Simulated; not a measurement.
## WS2 (model structure): convergence and level of theory in optics

Settings are changed, step by step, from a base run on WS2 (model structure). The cell was made here by substitution or stacking, whether or not such a phase is known.

Calculated with an electronic-structure code; DFT, PBE, plane-wave PAW, default files, scalar-relativistic, independent-particle optical response without local fields.

### 1. The starting structure

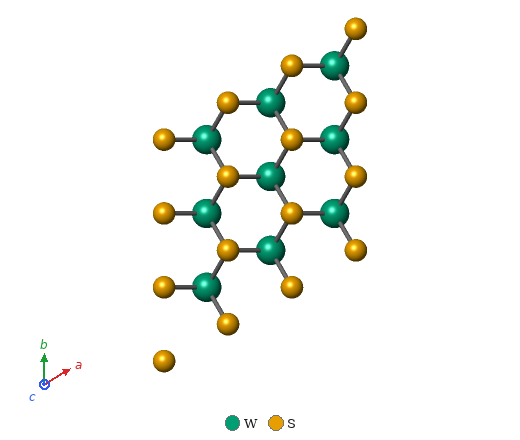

Start, viewed from above; tungsten teal, sulfur orange. 3×3×1 cells are drawn. Bonds to atoms that aren't drawn are left out. Some periodic images of atoms are drawn too.

The cell holds 3 atoms: 1 W and 2 S. Its edges and angles: a = 3.223 Å, b = 3.223 Å, c = 30.084 Å, α = 90.0°, β = 90.0°, γ = 60.0°. All Mo replaced by W in a single layer of MoS2. Vacuum lies along c. The height across the vacuum is the one that the program set for its solve, not the one typed.

### 2. Relaxation

The structure was built or cut out here, so it is relaxed before any spectrum is computed.

This step: DFT, PBE, plane-wave PAW, default files, scalar-relativistic, relaxation.

Input file input.yaml:

```yaml
crystal:
  lattice:
    - [3.22250549, 0.0, 0.0]
    - [1.61125275, 2.79077163, 0.0]
    - [0.0, 0.0, 19.08115]
  atoms:
    - { symbol: W, position: [0.66666667, 0.66666667, 0.50016434] }
    - { symbol: S, position: [0.0, 0.0, 0.41766492] }
    - { symbol: S, position: [0.0, 0.0, 0.58233508] }
  periodic: [true, true, false]
kpoints:
  mp_grid: { grid: [10, 10, 1] }
scf:
  occupations: { method: fermi_dirac, width: 0.05 }
hamiltonian:
  xc: pbe
  pseudopotentials: { kind: paw }
output:
  forces: true
  stress: true
relax:
  f_tol: 0.02
  max_steps: 50
  cell: {}
```

Launch:

```sh
$ dft run input.yaml --threads 4 --pin off --max-ram 8192MiB --backend cpu --events-out ev --progress --plain --runs-dir out
```

Numbers of over 12 decimals in the logs are rounded to 6 here.

Output:

```text
[...]
cell:  # Å, volume = 264.8517 Å³
    - [3.188356, -2.8561602322691675e-9, 0]
    - [1.594178, 2.761198, 0]
    - [0, 0, 30.084192]
  atoms:
    - { symbol: W, position: [0.666667, 0.666667, 0.317164] }
    - { symbol: S, position: [-1.4181162131837423e-16, -9.670583705660598e-17, 0.264980] }
    - { symbol: S, position: [-1.418641178865967e-16, -9.662709220429943e-17, 0.369348] }
[key lines of the parts left out:]
SCF converged after 7 iterations
Free energy (F): -12191.437038 eV
Fermi energy:    -4.765082 eV
P = ½ c Tr σ = -0.0155 N/m
```

The job ended after 3.1 s (4 threads of AMD EPYC 9R45, shared host; peak memory 0.58 GiB).

With the open boundary the program solves in a cell lengthened to 30.1 Å along the normal; volumes below are of that cell.

The steps of the relaxation:

```csv
step,energy less that of the first step (eV),largest force component (eV/Å),volume (Å³)
1,0.0000,0.2766,270.56
2,-0.0135,0.0406,262.86
3,-0.0146,0.0178,264.85
4*,-0.0144,0.0178,264.85
```

Relaxation steps marked * repeat the geometry before them on a plane-wave basis chosen anew for their cell, so energy and pressure can jump there.

Forces are held to the 6 operations that the run works with; a distortion that breaks them can't arise in this run.

```csv
cell as run,before,after,change
a (Å),3.223,3.188,-1.1 %
b (Å),3.223,3.188,-1.1 %
```

Final coordinates:

```xyz
3
Lattice="3.1884 0.0000 0.0000 1.5942 2.7612 0.0000 0.0000 0.0000 30.0842" Properties=species:S:1:pos:R:3
W     3.1884    1.8408    9.5416
S     0.0000    0.0000    7.9717
S     0.0000    0.0000   11.1115
```

The relaxation ends with a largest force component of 0.018 eV/Å.

### 3. Spectrum

The spectrum is a sum over vertical transitions between filled and empty bands at the fixed density, so many empty bands are needed.

This step: DFT, PBE, plane-wave PAW, default files, scalar-relativistic, independent-particle optical response without local fields.

Input file input.yaml:

```yaml
crystal:
  lattice:
    - [3.1883564018, -2.9e-09, 0.0]
    - [1.5941782034, 2.7611976389, 0.0]
    - [0.0, 0.0, 18.14]
  atoms:
    - { symbol: W, position: [0.6666666667, 0.6666666667, 0.5000003343] }
    - { symbol: S, position: [0.0, 0.0, 0.4134561633] }
    - { symbol: S, position: [0.0, 0.0, 0.5865438367] }
kpoints:
  mp_grid: { grid: [10, 10, 1] }
scf:
  occupations: { method: fixed }
hamiltonian:
  xc: pbe
  pseudopotentials: { kind: paw }
output:
  optics:
    e_range: [0, 15]
    de: 0.05
    sigma: 0.1
    nscf_kmesh: { grid: [18, 18, 1] }
    bands: { spectra_wanted_up_to: 15 }
```

Output:

```text
[...]
Crystal: 3 atoms, lattice volume = 159.699 Å³
Basis set: ecut = 420 eV, 3145 PW (Γ)
Bands: 17, of which v1, the nominal top of the filled ones, is band 13 counted from 1 (12 counted from 0)
[...]
k-points: 14 of 100 (time reversal used)
[...]
SCF 1 converged in 9 iterations: F = -12191.437239 eV  dr2 = 7.54e-12
[...]
SCF converged after 9 iterations
Free energy (F): -12191.437239 eV
[...]
Fermi energy:    -0.145521 eV
[...]
(head of the table of spectra)
# eps_inf(xx yy zz) = 5.567632 5.567632 3.371107
# eps_inf_bands = all
# eps_inf_summed_bands(xx yy zz) = 5.549381 5.549381 3.354038
# eps_inf_completed(xx yy zz) = 5.567632 5.567632 3.371107
# k_sum = mesh_cells
# eps2_relative_error = 0.0008
# eps_inf_relative_error = 0.0038
# f_sum_n_eff(xx yy zz) = 21.111578 21.111578 21.307165 of n_electrons = 26.000000
# f_sum_n_eff_momentum_only(xx yy zz) = 22.102045 22.102045 22.266533
# n_bands = 49
# n_bands_set_by = photon_energy
# valid_up_to_ev = 20.315384
# evaluated_top_ev = 99.600000
# all_electron_strengths = true
# band_completion = completed
# lanczos_steps = 8
# wanted_up_to_ev = 15.000000
# change_inside_cells = 0.0003 (estimated)
```

Run time: 7.4 s. Hardware: 4 threads; peak memory 1 GiB.

This step gave:

| Property | Result |
| --- | --- |
| static polarisability along x | 6.594 Å |
| onset (0.5 % absorbance, or the direct gap if higher) | 1.803 eV |
| strongest absorbance peak | 3.045 eV |
| peak absorbance | 25.03 % |
| least direct gap on the mesh | 1.803 eV |
| bands summed | 49 |
| spectra valid up to | 20.32 eV |
| program's estimate of the k-sum error in Im epsilon | 0.08 % |
| electrons in the f-sum | 21.11 |

The absorbance of the free sheet, E ∥ x or y has structure finer than the step of the table below, so its rows give means over 1 eV, whole bins alone (the curve runs from 0 to 15 eV). Peaks (eV: height): 3.0: 25.0, 4.1: 19.0, 5.7: 18.0, 6.6: 18.6, 7.3: 17.1, 10.2: 14.6, 11.3: 16.5.

Absorbance of the free sheet, E ∥ x or y against photon energy; means over each step:

```csv
photon energy (eV),"absorbance of the free sheet, E ∥ x or y (%)"
1,0
2,2.94
3,16.3
4,14.1
5,16.1
6,15.0
7,15.6
8,9.85
9,9.75
10,12.2
11,13.3
12,11.3
13,10.3
14,8.18
```

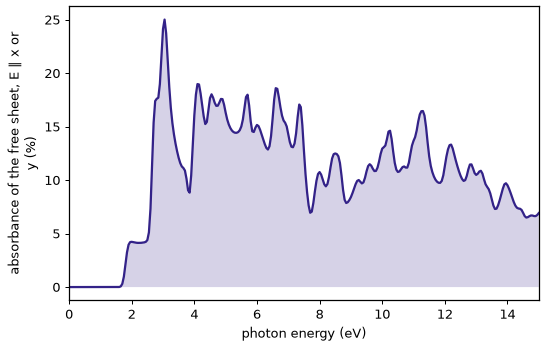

Absorbance of the free sheet, E ∥ x or y, plotted against photon energy.

### 4. Uniaxial strain, x +6.0 %

Deforming the cell changes overlaps and with them gaps and oscillator strengths.

input.yaml, as its differences from that of step 3:

```diff
@@ -2,4 +2,4 @@
   lattice:
-    - [3.1883564018, -2.9e-09, 0.0]
-    - [1.5941782034, 2.7611976389, 0.0]
+    - [3.3796577859, -2.9e-09, 0.0]
+    - [1.6898288956, 2.7611976389, 0.0]
     - [0.0, 0.0, 18.14]
```

Output:

```text
[...]
Crystal: 3 atoms, lattice volume = 169.281 Å³
Basis set: ecut = 420 eV, 3365 PW (Γ)
Bands: 17, of which v1, the nominal top of the filled ones, is band 13 counted from 1 (12 counted from 0)
[...]
k-points: 31 of 100 (time reversal used)
[...]
SCF 1 converged in 9 iterations: F = -12191.291513 eV  dr2 = 3.58e-12
[...]
SCF converged after 9 iterations
Free energy (F): -12191.291513 eV
[...]
Fermi energy:    -0.309259 eV
[...]
(head of the table of spectra)
# eps_inf(xx yy zz) = 6.004808 5.775849 3.317823
# eps_inf_bands = all
# eps_inf_summed_bands(xx yy zz) = 5.986150 5.757478 3.300617
# eps_inf_completed(xx yy zz) = 6.004808 5.775849 3.317823
# k_sum = mesh_cells
# eps2_relative_error = 0.0007
# eps_inf_relative_error = 0.0037
# f_sum_n_eff(xx yy zz) = 21.004416 21.010973 21.180591 of n_electrons = 26.000000
# f_sum_n_eff_momentum_only(xx yy zz) = 21.973071 22.006454 22.160873
# n_bands = 50
# n_bands_set_by = photon_energy
# valid_up_to_ev = 20.332125
# evaluated_top_ev = 98.650000
# all_electron_strengths = true
# band_completion = completed
# lanczos_steps = 9
# wanted_up_to_ev = 15.000000
# change_inside_cells = 0.0004 (estimated)
```

The job ended after 16 s (4 threads; peak memory 1.4 GiB; 61 s of CPU time).

This step gave:

| Quantity | Value |
| --- | --- |
| static polarisability along x | 7.225 Å |
| onset (0.5 % absorbance, or the direct gap if higher) | 1.513 eV |
| strongest absorbance peak | 3.099 eV |
| peak absorbance | 22.74 % |
| least direct gap on the mesh | 1.513 eV |
| bands summed | 50 |
| spectra valid up to | 20.33 eV |
| program's estimate of the k-sum error in Im epsilon | 0.07 % |
| electrons in the f-sum | 21.00 |

The atoms keep their fractional positions in the strained cell; they aren't relaxed.

The static polarisability goes from 6.59 to 7.22 Å, the least direct gap goes from 1.80 to 1.51 eV, the onset goes from 1.80 to 1.51 eV and the strongest peak goes from 3.05 to 3.10 eV, at 2.1 times the base run's time.

### 5. Functional r2SCAN

r2SCAN is a meta-GGA; through the kinetic-energy density it tends to open gaps somewhat over a GGA.

This step: DFT, r2SCAN, plane-wave PAW, default files, scalar-relativistic, independent-particle optical response without local fields.

input.yaml, the sections that differ from step 4:

```yaml
crystal:
  lattice:
    - [3.1883564018, -2.9e-09, 0.0]
    - [1.5941782034, 2.7611976389, 0.0]
    - [0.0, 0.0, 18.14]
  atoms:
    - { symbol: W, position: [0.6666666667, 0.6666666667, 0.5000003343] }
    - { symbol: S, position: [0.0, 0.0, 0.4134561633] }
    - { symbol: S, position: [0.0, 0.0, 0.5865438367] }
hamiltonian:
  xc: r2scan
  pseudopotentials: { kind: paw }
# kpoints, scf, output: as in step 4
```

Output:

```text
[...]
Crystal: 3 atoms, lattice volume = 159.699 Å³
Basis set: ecut = 500 eV, 4057 PW (Γ), exchange–correlation on 96×96×540 points (64 copies of the dense FFT grid, shifted against one another)
Bands: 17, of which v1, the nominal top of the filled ones, is band 13 counted from 1 (12 counted from 0)
[...]
k-points: 14 of 100 (time reversal used)
[...]
SCF 1 converged in 10 iterations: F = -12211.609682 eV  dr2 = 1.23e-12
[...]
SCF converged after 10 iterations
Free energy (F): -12211.609682 eV
[...]
Fermi energy:    -0.314971 eV
[...]
(head of the table of spectra)
# eps_inf(xx yy zz) = 5.197339 5.197339 3.188205
# eps_inf_bands = all
# eps_inf_summed_bands(xx yy zz) = 5.179322 5.179322 3.171344
# eps_inf_completed(xx yy zz) = 5.197339 5.197339 3.188205
# k_sum = mesh_cells
# eps2_relative_error = 0.0008
# eps_inf_relative_error = 0.0038
# f_sum_n_eff(xx yy zz) = 22.004076 22.004076 22.228697 of n_electrons = 26.000000
# f_sum_n_eff_momentum_only(xx yy zz) = 20.965486 20.965486 21.122330
# n_bands = 48
# n_bands_set_by = photon_energy
# valid_up_to_ev = 19.978121
# evaluated_top_ev = 102.000000
# all_electron_strengths = true
# band_completion = completed
# lanczos_steps = 8
# wanted_up_to_ev = 15.000000
# change_inside_cells = 0.0002 (estimated)
```

The job ended after 13 s (4 threads; peak memory 1.4 GiB).

This step gave:

```
static polarisability along x                         : 6.059 Å
onset (0.5 % absorbance, or the direct gap if higher) : 1.924 eV
strongest absorbance peak                             : 3.208 eV
peak absorbance                                       : 24.95 %
least direct gap on the mesh                          : 1.924 eV
bands summed                                          : 48
spectra valid up to                                   : 19.98 eV
program's estimate of the k-sum error in Im epsilon   : 0.08 %
electrons in the f-sum                                : 22.00
```

The absorbance of the free sheet has structure finer than the step of the table below, so its rows give means over 1 eV, whole bins alone (the curve runs from 0 to 15 eV). Peaks (eV: height): base run 3.0: 25.0, 4.1: 19.0, 5.7: 18.0, 6.6: 18.6, 7.3: 17.1, 10.2: 14.6, 11.3: 16.5; functional r2SCAN 3.2: 24.9, 4.5: 19.3, 6.0: 18.3, 7.0: 18.5, 10.8: 15.3, 11.9: 18.0, 12.8: 14.1.

The runs together. The absorbance of the free sheet by photon energy; means over each step:

```csv
photon energy (eV),base run (%),functional r2SCAN (%)
1,0,0
2,2.94,2.47
3,16.3,14.9
4,14.1,12.0
5,16.1,16.7
6,15.0,14.8
7,15.6,15.2
8,9.85,11.0
9,9.75,9.77
10,12.2,10.3
11,13.3,12.2
12,11.3,14.0
13,10.3,11.8
14,8.18,9.95
```

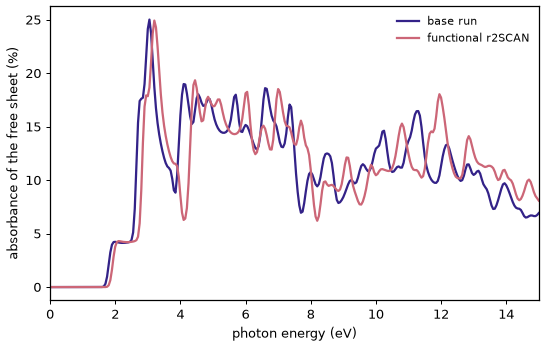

Absorbance of the free sheet against photon energy.

The static polarisability goes from 6.59 to 6.06 Å, the least direct gap goes from 1.80 to 1.92 eV, the onset goes from 1.80 to 1.92 eV and the strongest peak goes from 3.05 to 3.21 eV, at 1.8 times the base run's time.

### 6. Cost and result

Times are for 4 threads of AMD EPYC 9R45, shared host. The series side by side:

```csv
no.,run,static polarisability along x (Å),"onset (0.5 % absorbance, or the direct gap if higher) (eV)",strongest absorbance peak (eV),time,memory (GiB)
1,spectrum,6.594,1.803,3.045,7.4 s,1.0
2,"uniaxial strain, x +6.0 %",7.225,1.513,3.099,16 s,1.4
3,functional r2SCAN,6.059,1.924,3.208,13 s,1.4
```

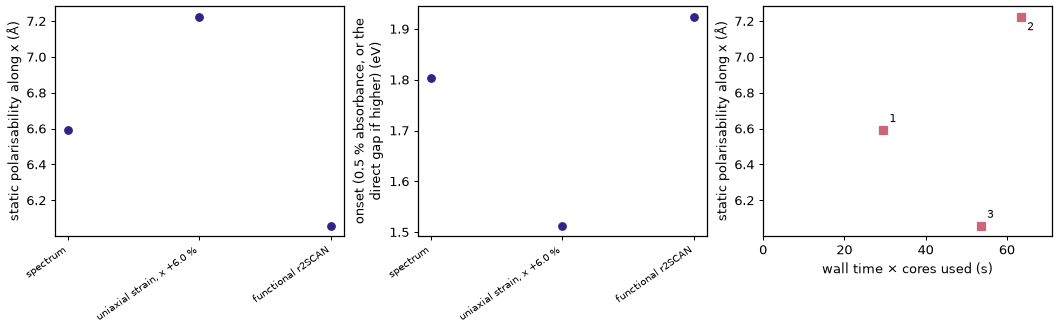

The series as plots; the last panel sets the first result against cost, with the runs numbered as in the table.

### 7. What came out

| Quantity | Value |
| --- | --- |
| static polarisability along x | 6.59 Å |
| onset (0.5 % absorbance, or the direct gap if higher) | 1.80 eV |
| strongest absorbance peak | 3.05 eV |
| peak absorbance | 25.0 % |

**Reading.** The static polarisability moves most in “uniaxial strain, x +6.0 %” (+10 %) and “functional r2SCAN” (-8 %). Lines 0.1 eV wide carry a tail of absorption under the direct gap, past the threshold already at 1.71 eV. Across the runs of step 6 the static polarisability along x runs from 6.06 Å (functional r2SCAN) to 7.22 Å (uniaxial strain, x +6.0 %), while the wall time spans a factor of 2.1. Excitons and phonon-assisted transitions are missing, and so are local fields; PBE gaps are as a rule too small, which pulls the onset down and the polarisability up. In the base run ε includes the program's bounded estimate of what the bands above those summed add. Spin-orbit coupling is left out although heavy atoms are present. In the base run the cell is 18.1 Å high, and the in-plane polarisability is (ε − 1) times that height over 4π; a run in another cell uses its own height.

[Logs are printed without paths, hosts, clocks, repeated set-up lines and the standing remarks that a program may print on its own settings, such as how far it seeks lower states.]

[Hosts, paths, dates, database ids (printed as entryN), source tags and the programs' standing remarks are cut or masked in the printed files.]
